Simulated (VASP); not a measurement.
# InBi: energy above the lowest point against volume scale, fitted and tested on a withheld row

System: InBi, 2 In and 2 Bi in the cell, space group P4/nmm. From the study “InBi: structure and properties in VASP”.

Method: optB86b-vdW; plane waves and PAW (In_d, Bi_d) (VASP 6.6.1). Settings shared by all rows: PAW datasets (In_d, Bi_d), PAW release PBE 64, 5×5×5 k-mesh, ENCUT 400 eV, ISMEAR 1, SIGMA 0.2 eV. The k-sampling is coarse for a metal, so the Fermi level, pressures and the shape of the cell carry errors. No search among competing phases was made, and a listed structure need not be the one stable at ambient conditions. All values are for a static lattice at zero temperature.

The table, with one value held back:

| volume scale | energy above the lowest point (meV/atom) |
| --- | --- |
| 0.94 | 18.85 |
| 0.96 | 8.23 |
| 0.98 | 2.14 |
| 1 | 0.00 |
| 1.02 | 1.42 |
| 1.04 | 5.99 |
| 1.06 | ? |

Q: Choose a law, fit it, and give the withheld energy above the lowest point (volume scale = 1.06).

**Law.** Energy against volume follows the Birch–Murnaghan form, which is a polynomial in the Eulerian strain: third order, a cubic in t = (V/1)^(−2/3) − 1. In symbols, E = c0 + c1 t + c2 t² + c3 t³, with energy above the lowest point in meV/atom.

**Fit.** Least squares on 6 rows gives c0 = 0.0038287, c1 = 21.1592, c2 = 9925.48 and c3 = 4680.05.

| volume scale | t | computed | fit | computed − fit |
| --- | --- | --- | --- | --- |
| 0.94 | 0.042113 | 18.85 | 18.847 | 0.003 |
| 0.96 | 0.027588 | 8.23 | 8.240 | -0.010 |
| 0.98 | 0.01356 | 2.14 | 2.127 | 0.013 |
| 1 | 0 | 0.00 | 0.004 | -0.004 |
| 1.02 | -0.013115 | 1.42 | 1.423 | -0.003 |
| 1.04 | -0.025808 | 5.99 | 5.988 | 0.002 |

The slope vanishes at t = -0.001067, so the minimum lies at V = 1 × (1 + t)^(−3/2) = 1.002.

Shape and fractional positions are held, so this modulus can lie above that of a cell free to relax.

**Prediction.** At volume scale = 1.06, t = -0.038101, so the law predicts 13.348 meV/atom. The computed value is 13.34 meV/atom, 0.008 below the prediction. The row lies beyond the fitted rows, so this is an extrapolation. The miss is about equal to the rms residual of the fit, 0.007.

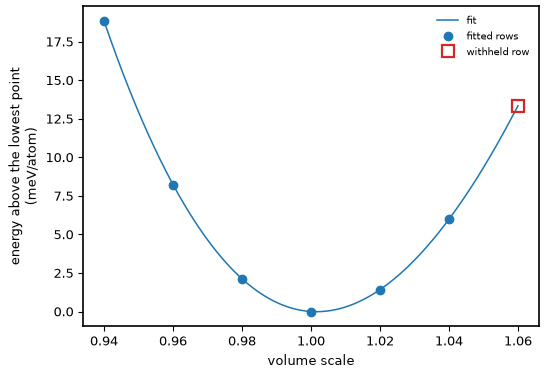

The rows, the fitted law and the withheld row.

Measured cost of this study's runs, whether or not they are used above (VASP, SCF, optB86b-vdW, InBi, 4 atoms, k-mesh 5×5×5, cutoff 400 eV): 7 runs, 40 to 50 s each, on 4 MPI ranks of Intel Xeon Platinum 8259CL at 2.50GHz (Skylake/Cascade Lake), shared host.

[Hosts, paths, dates, database ids (printed as entryN), source tags and the programs' standing remarks are cut or masked in the printed files.]

[A measured line is paired with the nearest computed mode of its activity, which favours agreement.]

[In band tables of VASP the shares of atoms and orbitals are scaled to a sum of 1 inside the atoms' spheres.]
